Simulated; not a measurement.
# Au₂S: crystal structure

Au₂S in the cubic space group Pn3̄m, a = 5.279 Å. This is the relaxed structure, by r²SCAN.

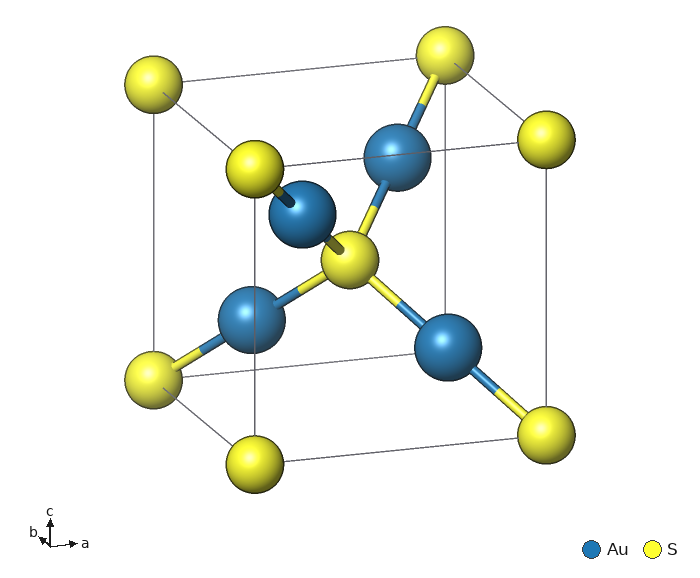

Thin lines mark the conventional cell.

Each Au has two S neighbours, 2.29 Å away, in a straight line. Each S is bound to four Au. The bonds link all atoms into one three-dimensional net.

With 2 formula units in a cell of 147.1 Å³ the density is 9.62 g/cm³. The run says nothing on whether this crystal structure is the stable one.

Run time: 4.1 s on 4 threads of Intel Xeon Platinum 8559C (Emerald Rapids), shared host (cell relaxation, r2SCAN, Au2S, 6 atoms, k-mesh 5×5×5, cutoff 500 eV).
